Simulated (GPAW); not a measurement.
# Absorption coefficient of NaCl

NaCl, cubic, space group Fm3̄m (No. 225), with a = 5.620 Å. The response was computed with LDA in GPAW, with local fields in the random-phase approximation (RPA), on a mesh of 16 × 16 × 16 k-points, with Lorentzian lines of 0.20 eV full width, widened afterwards by a Gaussian of 0.36 eV to dampen the ripples of the k-mesh. The curve follows from the dielectric function.

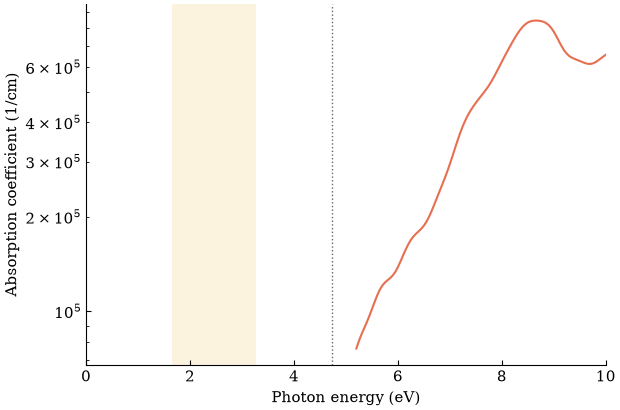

The dotted line marks the smallest vertical gap on the mesh, 4.74 eV. The absorption curve is drawn from 5.2 eV on, since nearer the gap the width of the lines shapes it. At 6.0 eV the coefficient is 140000 per cm, so the intensity falls to 1/e within 72.2 nm. Visible light is shaded. All of it lies below the calculated gap, so a perfect crystal would be colourless at this level.

Weak waves in the curves can still stem from the k-mesh. No excitons are included, and in a crystal with so wide a gap they dominate the measured onset. Since LDA tends to underestimate gaps, a measured spectrum probably starts at higher energy, and what the run absorbs below the true gap is an error of the functional.

Measured cost of this study's runs, whether or not they are used above (GPAW, LDA, NaCl, 2 atoms, cutoff 450 eV), all on 1 thread of Arm Neoverse V2, shared host:

| run | k-mesh | local-field cutoff | wall time |
| --- | --- | --- | --- |
| SCF | 7×7×7 | – | 3.2 s |
| states at fixed density | 16×16×16 | – | 65 s |
| dielectric function | 16×16×16 | 60 eV | 10 s |

Each time is that of one step. Some steps read the files of earlier runs, which need not all be listed here.
